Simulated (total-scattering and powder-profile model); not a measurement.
# KNiF₃: G(r) from the crystal structure

KNiF₃ in the cubic space group Pm3̄m, a = 4.000 Å. G(r) = 4πr(ρ(r) − ρ₀) was simulated for X-rays from the atoms' positions and thermal motion, cut at Q = 22 Å⁻¹ as a measurement would be.

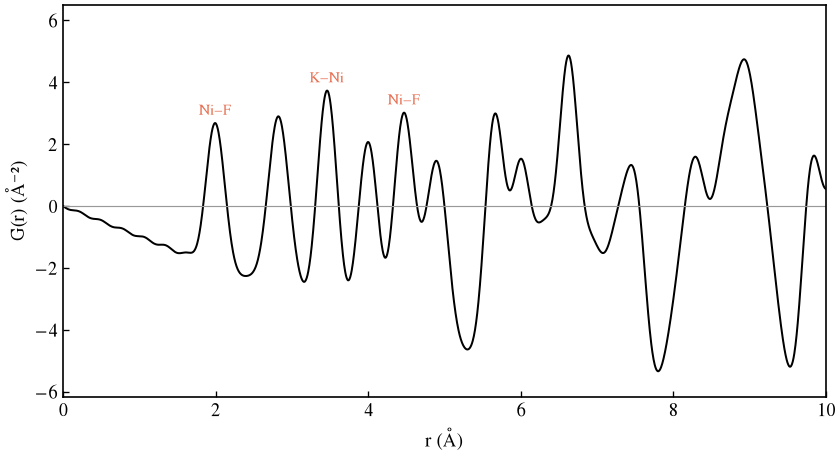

Ni–F pairs make the first peak, at 1.99 Å. In the structure Ni has six F neighbours at 2.00 Å. Next come F–F pairs at 2.83 Å and K–F pairs at 2.83 Å. With X-rays a pair counts by the product of its electrons: Ni–Ni weighs 10 times as much as F–F. Below the first distance there are no pairs, so G(r) falls along −4πρ₀r, here with ρ₀ = 0.078 atoms/Å³; the ripples on that line and between the peaks come from the cut at Q = 22 Å⁻¹.
